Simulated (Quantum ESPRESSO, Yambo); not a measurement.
# Excitons of SnS2 (P-3m1) on ever denser meshes, part 4 of 4

Wanted: excitons and ε₂ of SnS2 (P-3m1).

Quantum ESPRESSO 7.5 and Yambo 5.3.0; PBE and many-body steps on it, plane waves. Known limits of the many-body steps: not at the basis limit; no spin-orbit coupling in some runs; coarse k mesh; bindings not settled in the k mesh.

So far. Step 13 (k mesh (9×9×6)): The lowest state lies at 2.495 eV, 0.308 eV under the direct gap. Step 14 (Empty states on the mesh, 12×12×6 mesh, 64 bands): On this mesh the gap is 1.362 eV.

**16. k mesh (12×12×6)**

This step: Bethe-Salpeter equation on PBE with a scissors shift with spin-orbit coupling, plane waves, norm-conserving pseudopotentials.

The input, bse9.in:

```
optics
bss
bse
em1s
dipoles
rim_cut
RandQpts= 1000000
RandGvec= 1 RL
Chimod= "HARTREE"
BSKmod= "SEX"
BSEmod= "resonant"
BSSmod= "d"
BSENGexx= 20 Ry
BSENGBlk= 4 Ry
% BSEQptR
 1 | 1 |
%
% BSEBands
 31 | 36 |
%
% BEnRange
 0 | 5 | eV
%
% BDmRange
 0.1 | 0.1 | eV
%
BEnSteps= 101
% BLongDir
 1 | 0 | 0 |
%
% BndsRnXs
 9 | 64 |
%
NGsBlkXs= 4 Ry
% LongDrXs
 1 | 1 | 1 |
%
% KfnQP_E
 0.911 | 1.0 | 1.0 |
%
WRbsWF
FFTGvecs= 38 Ry
```

Started as:

```bash
OMP_NUM_THREADS=2 mpirun -n 8 yambo -F bse9.in -J bse9 -C bse9 > bse9.log
```

The log of the run:

```text
 Yambo, version 5.3.0

 [02] CORE Variables Setup
 =========================

  [... cell, symmetries and grids as in the set-up ...]

  [02.05] Energies & Occupations
  ==============================

  [X] === General ===
  [X] Electronic Temperature                        :  0.000000  0.000000 [eV K]
  [X] Bosonic    Temperature                        :  0.000000  0.000000 [eV K]
  [X] Finite Temperature mode                       : no
  [X] El. density                                   :  0.50124E+24 [cm-3]
[...]
==========================================================

   [BSE] Exchange components :   699
   [BSE] Correlation components :    73   439

    [08.01.05.01] Screened interaction header I/O
    =============================================

    [08.01.05.02] Main kernel loop
    ==============================

    [08.01.05.03] Wave-Function Phases
    ==================================

    [BSE] WF phases found       :  72.47222 [o/o]

   [08.01.06] BSE solver(s) @q1
   ============================

   [SLK-Digonalization]  Pools        :  2
   [SLK-Digonalization]  BLACS grid   :  2  2

   [08.01.07] Diago Solver @q1
   ===========================

 [11] Game Over & Game summary
```

This step gave:

```
transitions in the window                                      : 6912
direct gap of the transition levels                            : 2.822 eV
lowest state                                                   : 2.519 eV
first strong exciton (over a fiftieth of the strongest listed) : 2.670 eV
binding of the lowest state below the direct gap               : 0.3032 eV
Coulomb term of one mesh cell                                  : 0.1431 eV
```

The lowest state lies at 2.519 eV, 0.303 eV under the direct gap.

The window of bands is narrower than in the first exciton run, so this row is not like for like with it.

**17. Spectrum in a wider window**

The input, bse10.in:

```
optics
bss
bse
em1s
dipoles
rim_cut
RandQpts= 1000000
RandGvec= 1 RL
Chimod= "HARTREE"
BSKmod= "SEX"
BSEmod= "resonant"
BSSmod= "h"
BSENGexx= 20 Ry
BSENGBlk= 4 Ry
% BSEQptR
 1 | 1 |
%
% BSEBands
 31 | 38 |
%
% BEnRange
 0 | 8 | eV
%
% BDmRange
 0.1 | 0.1 | eV
%
BEnSteps= 161
% BLongDir
 1 | 0 | 0 |
%
% BndsRnXs
 9 | 64 |
%
NGsBlkXs= 4 Ry
% LongDrXs
 1 | 1 | 1 |
%
% KfnQP_E
 0.911 | 1.0 | 1.0 |
%
BSHayTrs= -0.02
FFTGvecs= 38 Ry
```

Started as:

```bash
OMP_NUM_THREADS=2 mpirun -n 8 yambo -F bse10.in -J bse10,bse9_W -C bse10 > bse10.log
```

The log of the run:

```text
 Yambo, version 5.3.0

 [02] CORE Variables Setup
 =========================

  [... cell, symmetries and grids as in the set-up ...]

  [02.05] Energies & Occupations
  ==============================

  [X] === General ===
  [X] Electronic Temperature                        :  0.000000  0.000000 [eV K]
  [X] Bosonic    Temperature                        :  0.000000  0.000000 [eV K]
  [X] Finite Temperature mode                       : no
  [X] El. density                                   :  0.50124E+24 [cm-3]
[...]
[08.01.07] Haydock Solver in the optics basis @q1 using the hermitian scheme
   ============================================================================

   Accuracy (requested)      : -0.020000 [o/o]

   [WARNING] [EPS_extend] Possible inaccuracy in the EPS prolungation

   [WARNING] [EPS_extend] Possible inaccuracy in the EPS prolungation

   [WARNING] [EPS_extend] Possible inaccuracy in the EPS prolungation

   [WARNING] [EPS_extend] Possible inaccuracy in the EPS prolungation

   [WARNING] [EPS_extend] Possible inaccuracy in the EPS prolungation

   [WARNING] [EPS_extend] Possible inaccuracy in the EPS prolungation
   Iterations                :   63

 [11] Game Over & Game summary
```

Numbers from this step:

| Item | Value |
| --- | --- |
| transitions in the window | 13824 |
| direct gap of the transition levels | 2.822 eV |

The ε₂ has structure finer than the step of the table below, so its rows give means over 0.5 eV, whole bins alone (the curve runs from 0 to 8 eV). Peaks (eV: height): BSE 3.60: 4.76, 5.45: 14.3; no electron-hole interaction 3.80: 4.63, 6.35: 11.8.

Field along x; broadening 0.1 eV; transition window only. Limits: finite bands, cutoff and mesh; exciton not shown settled in the k mesh. ε₂ against photon energy; means over each step:

```csv
photon energy (eV),BSE,no electron-hole interaction
0.5,0.0414,0.0333
1.0,0.0568,0.0441
1.5,0.0849,0.0625
2.0,0.154,0.101
2.5,0.684,0.265
3.0,2.69,1.36
3.5,4.28,3.13
4.0,3.48,3.98
4.5,3.58,2.96
5.0,5.36,2.73
5.5,10.6,4.82
6.0,6.36,8.36
6.5,2.12,8.73
7.0,0.839,2.63
7.5,0.432,1.06
```

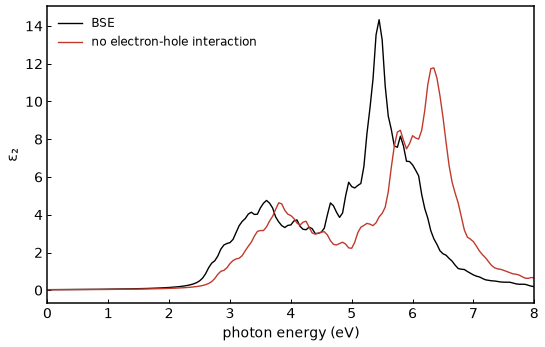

ε₂ against photon energy.

**18. The runs together**

```csv
run,mesh,transitions,broadening (eV),direct gap (eV),lowest state (eV),binding (eV),mesh cell's term (eV),tallest peak (eV),height
excitons,3×3×2,360,0.1,2.829,2.486,0.344,0.352,4.35,48.9
k mesh (6×6×4),6×6×4,1728,0.1,2.800,2.430,0.370,0.248,4.40,14.5
k mesh (9×9×6),9×9×6,3888,0.1,2.803,2.495,0.308,0.172,3.55,4.32
k mesh (12×12×6),12×12×6,6912,0.1,2.822,2.519,0.303,0.143,3.60,4.29
spectrum in a wider window,12×12×6,13824,0.1,2.822,-,-,-,5.45,14.3
```

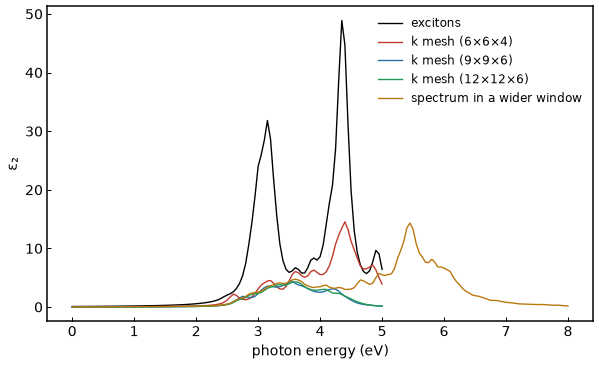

The spectra of the runs.

**19. Results**

| Quantity | Value |
| --- | --- |
| excitons | lowest state 2.486 eV (not settled in the k mesh) |
| k mesh (6×6×4) | lowest state 2.430 eV (not settled in the k mesh) |
| k mesh (9×9×6) | lowest state 2.495 eV (not settled in the k mesh) |
| k mesh (12×12×6) | lowest state 2.519 eV |
| spectrum in a wider window | tallest peak 5.5 eV |

On the 3×3×2 mesh the lowest exciton lies at 2.486 eV, 0.344 eV below the direct gap; one cell of the mesh carries a screened Coulomb term of 0.35 eV by a cubic estimate, rough for this lattice, so this binding is not shown settled. Between the two densest meshes the binding falls by 0.17 of the fall in the mesh cell's term (the screened Coulomb energy of a charge repeated on the supercell that the mesh stands for), so it has nearly stopped following the mesh. k mesh (6×6×4), against «excitons (3×3×2)»: the lowest state moves by −0.056 eV (keys changed: BSEBands, the mesh and the band window). k mesh (9×9×6), against «k mesh (6×6×4)»: the lowest state moves by +0.065 eV (keys changed: BSEBands, the mesh and the band window). k mesh (12×12×6), against «k mesh (9×9×6)»: the lowest state moves by +0.024 eV. Spectrum in a wider window, against «k mesh (12×12×6)»: the tallest peak goes from 3.60 eV to 5.45 eV (keys changed: BSEBands, BSSmod, BEnSteps, BSHayTrs, BEnRange and the band window). Lines within a few meV of each other can be one level split by numerical noise, or distinct levels. Screening is static and electronic alone, and only transitions inside the band window count. The 3×3×2 mesh is coarse for this cell, which bears on the long-range parts of exchange and screening.

[Paths, hosts, dates, memory and timing lines, banners, echoed tables and standing remarks are left out of the program output.]

[Logs are printed without paths, hosts, clocks, repeated set-up lines and the standing remarks that a program may print on its own settings, such as how far it seeks lower states.]

[Runs of the session that timed out or met a known fault of the program may be left out.]

[Hosts, paths, dates, database ids (printed as entryN), source tags and the programs' standing remarks are cut or masked in the printed files.]
